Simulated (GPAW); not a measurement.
**Cost against accuracy in the optics of Al2O3 (Corundum)**

Settings are changed, step by step, from a base run on Al2O3 (Corundum).

Program: GPAW 26.7.0. Level of theory: DFT, PBE, plane-wave PAW (GPAW data sets), scalar-relativistic, RPA, optical limit. Results are calculated unless marked as measured.

**1. Set-up**

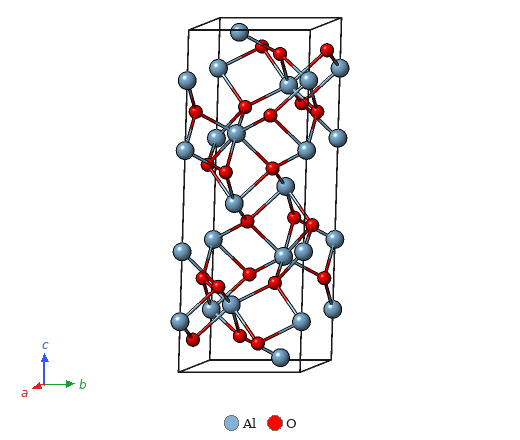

The cell as given, slightly off an axis (aluminium light blue, oxygen red). This picture shows the conventional cell, with its axes. Some periodic images of atoms are drawn too.

Structure file:

```
Al O
1.0
     2.38025    1.37424    4.33187
    -2.38025    1.37424    4.33187
     0.00000   -2.74848    4.33187
Al O
4 6
Direct
  0.85216 0.85216 0.85216
  0.64784 0.64784 0.64784
  0.14784 0.14784 0.14784
  0.35216 0.35216 0.35216
  0.05668 0.75000 0.44332
  0.75000 0.44332 0.05668
  0.44332 0.05668 0.75000
  0.94332 0.25000 0.55668
  0.25000 0.55668 0.94332
  0.55668 0.94332 0.25000
```

**2. Ground state**

First the ground state: is it a metal or has it a gap?

This step: DFT, PBE, plane-wave PAW (GPAW data sets), scalar-relativistic, ground state (GPAW 26.7.0).

Input file gs.py:

```python
from ase import Atoms
from ase.dft.bandgap import bandgap
from gpaw import GPAW, PW, FermiDirac

atoms = Atoms(['Al', 'Al', 'Al', 'Al', 'O', 'O', 'O', 'O', 'O', 'O'],
              cell=[[2.380250000000, 1.374237978200, 4.331866666700],
                    [-2.380250000000, 1.374237978200, 4.331866666700],
                    [0.000000000000, -2.748475956500, 4.331866666700]],
              scaled_positions=[[0.852160000000, 0.852160000000, 0.852160000000],
                                [0.647840000000, 0.647840000000, 0.647840000000],
                                [0.147840000000, 0.147840000000, 0.147840000000],
                                [0.352160000000, 0.352160000000, 0.352160000000],
                                [0.056680000000, 0.750000000000, 0.443320000000],
                                [0.750000000000, 0.443320000000, 0.056680000000],
                                [0.443320000000, 0.056680000000, 0.750000000000],
                                [0.943320000000, 0.250000000000, 0.556680000000],
                                [0.250000000000, 0.556680000000, 0.943320000000],
                                [0.556680000000, 0.943320000000, 0.250000000000]],
              pbc=[True, True, True])
atoms.calc = GPAW(mode=PW(550), xc='PBE', kpts={'size': (6, 6, 6), 'gamma': True},
                  occupations=FermiDirac(0.05), maxiter=150, txt='gs.txt')
print('energy (eV)', atoms.get_potential_energy())
print('Fermi level (eV)', atoms.calc.get_fermi_level())
print('valence electrons', atoms.calc.get_number_of_electrons())
print('gap (eV)', bandgap(atoms.calc, output=None)[0])
print('direct gap (eV)', bandgap(atoms.calc, direct=True, output=None)[0])
atoms.calc.write('gs.gpw')
```

Launch:

```
$ OMP_NUM_THREADS=1 python gs.py
```

Numbers of over 12 decimals in the logs are rounded to 6 here.

Output:

```text
__  _  _
 | _ |_)|_||  |
 |__||  | ||/\| - 26.7.0

Versions:
  Python: 3.12.14
  ASE:    3.29.0
  Numpy:  2.5.5
  Scipy:  1.18.1
  Libxc:  7.0.0

Input parameters:
  mode=PW(ecut=550.0),
  kpts=MonkhorstPack(size=(6, 6, 6), gamma=True),
  maxiter=150,
  occupations=Occupations(name='fermi-dirac', width=0.05, fixmagmom=False),
  xc=XC(name='PBE')

Diagonalizing LCAO Hamiltonian
Converting LCAO to pw mode

            Al
[...]
|         16 |         4.832 |     2.000 |
|         17 |         4.961 |     2.000 |
[...]
|         31 |        18.699 |     0.000 |
|         32 |        19.835 |     0.000 |

Gap: 6.210 eV
Transition (v -> c):
  (s=0, k=0, n=23, [0.00, 0.00, 0.00]) -> (s=0, k=0, n=24, [0.00, 0.00, 0.00])
No difference between direct/indirect transitions

--- standard output ---
energy (eV) -74.486172
Fermi level (eV) 7.651600
valence electrons 48.0
gap (eV) 6.210253
direct gap (eV) 6.210253
[key lines of the parts left out:]
Converged in 8 steps
Free energy:     -74.486172
dipole moment: (-0.000000, -0.000000, -0.000004)  # |e|*Ang
```

It took 61 s on 1 thread of Arm Neoverse V2, shared host; peak memory 0.24 GiB.

Numbers from this step:

```
energy                 : -74.4862 eV
Fermi energy           : 7.652 eV
gap on the k-mesh      : 6.210 eV
direct gap on the mesh : 6.210 eV
electrons              : 48
```

There is a gap, 6.21 eV on this mesh (points off the mesh can give less), so no carriers' term is needed.

**3. Bands for the response**

At the fixed density, many empty bands are solved on the mesh of the response, since the spectrum sums over them.

This step: DFT, PBE, plane-wave PAW (GPAW data sets), scalar-relativistic, bands at fixed density (GPAW 26.7.0).

Input file nscf.py:

```python
from ase.dft.bandgap import bandgap
from gpaw import GPAW, FermiDirac

calc = GPAW('gs.gpw').fixed_density(kpts={'size': (7, 7, 7), 'gamma': True}, nbands=63, convergence={'bands': 57},
                                    occupations=FermiDirac(0.001), txt='nscf.txt')
print('gap (eV)', bandgap(calc, output=None)[0])
print('direct gap (eV)', bandgap(calc, direct=True, output=None)[0])
print('top band over the Fermi level (eV)', min(calc.get_eigenvalues(kpt=k)[56] for k in range(len(calc.get_ibz_k_points()))) - calc.get_fermi_level())
calc.write('full.gpw', mode='all')
```

Launch:

```
$ OMP_NUM_THREADS=1 python nscf.py
```

Output:

```text
Diagonalizing LCAO Hamiltonian
Converting LCAO to pw mode
convergence criteria:
- Maximum integral of absolute [eigenst]ate change: 4e-08 eV^2 / valence electron
maximum number of iterations: 150

SCF iterations
|iter     |      energy | eigst |  dens |
|iter:   1||             | +2.94 |       |
|iter:   2||             | +1.76 |       |
|iter:   3||             | +0.64 |       |
[...]
|iter:  11||             | -6.41 |       |
|iter:  12||             | -7.07 |       |
|iter:  13||             | -7.50c|       |
SCF steps: 13
  __  _  _
 | _ |_)|_||  |
 |__||  | ||/\| - 26.7.0

Versions:
  Python: 3.12.14
  ASE:    3.29.0
  Numpy:  2.5.5
  Scipy:  1.18.1
  Libxc:  7.0.0

Input parameters:
  mode=PW(ecut=550.0),
  convergence={'bands': 57},
  gpts=array([28, 28, 28]),
  kpts=MonkhorstPack(size=(7, 7, 7), gamma=True),
  maxiter=150,
  nbands=63,
  occupations=Occupations(name='fermi-dirac', width=0.001, fixmagmom=False),
  parallel={},
  xc=XC(name='PBE')

--- standard output ---
gap (eV) 6.210253
direct gap (eV) 6.210253
top band over the Fermi level (eV) 22.763651
```

Elapsed: 3.8 min, on 1 thread; peak memory 0.39 GiB.

**4. Dielectric function, RPA**

Local fields let the induced charge screen the field inside the cell, which as a rule lowers ε, most along directions where the density is uneven.

This step: DFT, PBE, plane-wave PAW (GPAW data sets), scalar-relativistic, RPA, optical limit (GPAW 26.7.0).

Input file df.py:

```python
from gpaw.response.df import DielectricFunction

df = DielectricFunction('full.gpw', frequencies={'type': 'nonlinear', 'domega0': 0.03, 'omega2': 8},
                        ecut=50,
                        eta=0.12,
                        nbands=57,
                        txt='df.txt')
for direction in ['x', 'z']:
    df.get_dielectric_function(xc='RPA', direction=direction, filename=f'df_{direction}.csv')
```

Launch:

```
$ OMP_NUM_THREADS=1 python df.py
```

Output:

```text
Using integrator: PointIntegrator
NonLinearFrequencyDescriptor(from 0.000 to 46.201 eV, 455 points)
Nonperiodic BCs:  [False False False]
Using integrator: PointIntegrator
NonLinearFrequencyDescriptor(from 0.000 to 46.201 eV, 455 points)
Nonperiodic BCs:  [False False False]

Calculating chi0 body with:
    Ground state adapter containing:
    Number of spins: 1
    Number of kpoints: 343
    Number of irreducible kpoints: 60
    Number of completely occupied states: 24
    Number of partially occupied states: 24

    Linear response parametrization:
    q_c: [0.0, 0.0, 0.0]
[...]
Calculating chi0 optical extensions with:
    Ground state adapter containing:
    Number of spins: 1
    Number of kpoints: 343
    Number of irreducible kpoints: 60
    Number of completely occupied states: 24
    Number of partially occupied states: 24

    Linear response parametrization:
    Number of frequency points: 455
    Planewave cutoff: 50.0
    Number of bands: 57
    Number of planewaves: 65
    Broadening (eta): 0.12
Integrating chi0 head and wings.

Symmetries of q_c:
    Direct symmetries (Uq -> q): 6
    Indirect symmetries (TUq -> q): 0
In total 6 allowed symmetries.

60 groups of equivalent kpoints. 82.507289% reduction.

Integral kind: spectral function wings
```

It took 43 s on 1 thread; peak memory 0.3 GiB.

This step gave:

| Item | Value |
| --- | --- |
| electronic dielectric constant ε∞, mean over x, y and z (by symmetry where fewer were run) | 3.055 |

The Im ε has structure finer than the step of the table below, so its rows give means over 1 eV, whole bins alone (the curve runs from 0 to 14.0 eV). Peaks (eV: height): E ∥ x 8.6: 1.70, 11.3: 5.10; E ∥ z 7.8: 1.60, 11.1: 4.62.

Sum at mesh points, not converged in k; values under the direct gap are tails of Lorentzian lines. The Im ε by photon energy; means over each step:

| photon energy (eV) | E ∥ x | E ∥ z |
| --- | --- | --- |
| 1 | 0.00339 | 0.00330 |
| 2 | 0.00718 | 0.00701 |
| 3 | 0.0120 | 0.0117 |
| 4 | 0.0191 | 0.0187 |
| 5 | 0.0327 | 0.0323 |
| 6 | 0.126 | 0.126 |
| 7 | 0.623 | 0.627 |
| 8 | 0.965 | 0.932 |
| 9 | 1.50 | 1.41 |
| 10 | 2.82 | 2.91 |
| 11 | 4.65 | 4.31 |
| 12 | 4.43 | 3.55 |
| 13 | 3.49 | 3.26 |

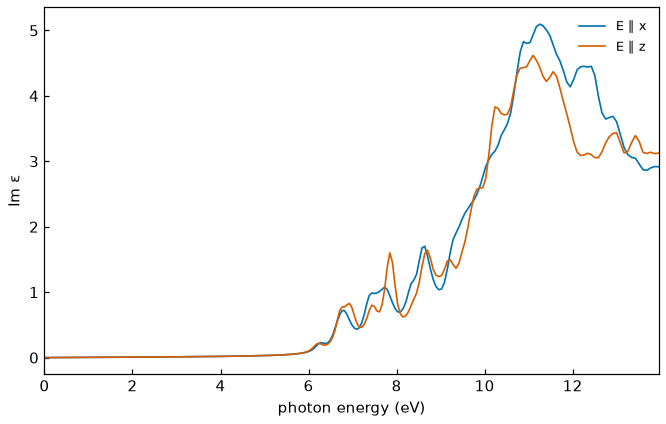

Im ε against photon energy.

**5. ALDA kernel with scissors of 2 eV**

The adiabatic LDA kernel adds short-range exchange and correlation to the response; in crystals it binds no excitons.

This step: DFT, PBE, plane-wave PAW (GPAW data sets), scalar-relativistic, linear-response TDDFT with the ALDA kernel, optical limit (GPAW 26.7.0).

Edit df.py of step 4 so:

```diff
@@ -6,4 +6,5 @@
                         nbands=57,
+                        eshift=2,
                         txt='df.txt')
 for direction in ['x', 'z']:
-    df.get_dielectric_function(xc='RPA', direction=direction, filename=f'df_{direction}.csv')
+    df.get_dielectric_function(xc='ALDA', direction=direction, filename=f'df_{direction}.csv')
```

Launch:

```
$ OMP_NUM_THREADS=1 python df.py
```

Output:

```text
Using integrator: PointIntegrator
NonLinearFrequencyDescriptor(from 0.000 to 46.201 eV, 455 points)
Nonperiodic BCs:  [False False False]
Using integrator: PointIntegrator
NonLinearFrequencyDescriptor(from 0.000 to 46.201 eV, 455 points)
Nonperiodic BCs:  [False False False]

Calculating chi0 body with:
    Ground state adapter containing:
    Number of spins: 1
    Number of kpoints: 343
    Number of irreducible kpoints: 60
    Number of completely occupied states: 24
    Number of partially occupied states: 24

    Linear response parametrization:
    q_c: [0.0, 0.0, 0.0]
[...]
Calculating chi0 optical extensions with:
    Ground state adapter containing:
    Number of spins: 1
    Number of kpoints: 343
    Number of irreducible kpoints: 60
    Number of completely occupied states: 24
    Number of partially occupied states: 24

    Linear response parametrization:
    Number of frequency points: 455
    Planewave cutoff: 50.0
    Number of bands: 57
    Number of planewaves: 65
    Broadening (eta): 0.12
Integrating chi0 head and wings.

Symmetries of q_c:
    Direct symmetries (Uq -> q): 6
    Indirect symmetries (TUq -> q): 0
In total 6 allowed symmetries.

60 groups of equivalent kpoints. 82.507289% reduction.

Integral kind: spectral function wings
```

It took 53 s on 1 thread; peak memory 0.6 GiB.

Numbers from this step:

- electronic dielectric constant ε∞, mean over x, y and z (by symmetry where fewer were run): 2.815

The Im ε, E ∥ x has structure finer than the step of the table below, so its rows give means over 0.5 eV, whole bins alone (the curve runs from 0 to 14.0 eV). Peaks (eV: height): base run 8.64: 1.70, 11.25: 5.10; ALDA kernel with scissors of 2 eV 13.25: 5.20.

The runs together, line E ∥ x. Im ε, E ∥ x against photon energy; means over each step:

| photon energy (eV) | base run | ALDA kernel with scissors of 2 eV |
| --- | --- | --- |
| 0.5 | 0.00166 | 0.00103 |
| 1.0 | 0.00337 | 0.00207 |
| 1.5 | 0.00518 | 0.00316 |
| 2.0 | 0.00715 | 0.00430 |
| 2.5 | 0.00937 | 0.00553 |
| 3.0 | 0.0119 | 0.00687 |
| 3.5 | 0.0150 | 0.00837 |
| 4.0 | 0.0189 | 0.0101 |
| 4.5 | 0.0242 | 0.0121 |
| 5.0 | 0.0320 | 0.0144 |
| 5.5 | 0.0463 | 0.0174 |
| 6.0 | 0.111 | 0.0211 |
| 6.5 | 0.363 | 0.0262 |
| 7.0 | 0.559 | 0.0339 |
| 7.5 | 0.951 | 0.0480 |
| 8.0 | 0.831 | 0.112 |
| 8.5 | 1.38 | 0.360 |
| 9.0 | 1.24 | 0.553 |
| 9.5 | 2.10 | 0.934 |
| 10.0 | 2.83 | 0.821 |
| 10.5 | 3.64 | 1.35 |
| 11.0 | 4.84 | 1.22 |
| 11.5 | 4.84 | 2.09 |
| 12.0 | 4.32 | 2.81 |
| 12.5 | 4.17 | 3.66 |
| 13.0 | 3.49 | 4.92 |
| 13.5 | 2.97 | 4.96 |

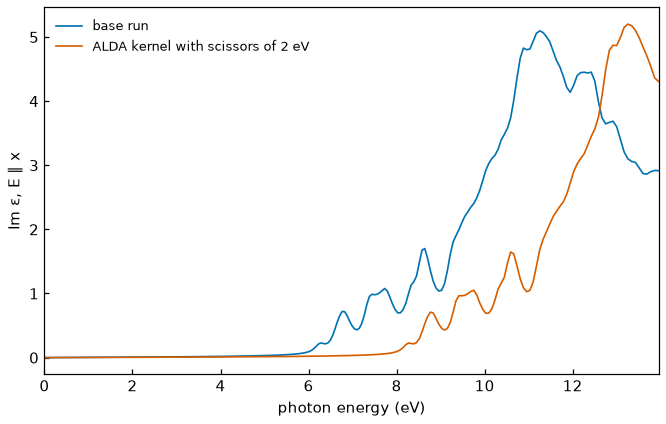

Im ε, E ∥ x against photon energy.

ε∞ goes from 3.06 to 2.81, at about the same cost with the bands' step included (this step alone took 53 s, against 43 s). Kernel and scissors change together here, so their effects are mixed.

**6. Results**

```
electronic dielectric constant ε∞, mean over x, y and z (by symmetry where fewer were run) (RPA) : 3.06
```

**Reading.** ε∞ moves in “ALDA kernel with scissors of 2 eV” (-8 %). On the mesh the gap is 6.21 eV and the least direct gap 6.21 eV. In the base spectrum excitons and phonon-assisted transitions are missing; PBE gaps are as a rule too small, which pulls the onset down and ε∞ up. In this version of GPAW the matrix elements of the optical limit are incomplete, which can lower ε − 1 by up to a tenth where first-row anions or d states rule, and shift it by more in d metals. In the base run the sum runs over mesh points 0.23 Å⁻¹ apart with no interpolation, so peaks are partly noise of the mesh and static values carry its error.

[Machine, clock and banner lines and Python warnings are left out of the logs.]

[Logs are printed without paths, hosts, clocks, repeated set-up lines and the standing remarks that a program may print on its own settings, such as how far it seeks lower states.]

[Hosts, paths, dates, database ids (printed as entryN), source tags and the programs' standing remarks are cut or masked in the printed files.]
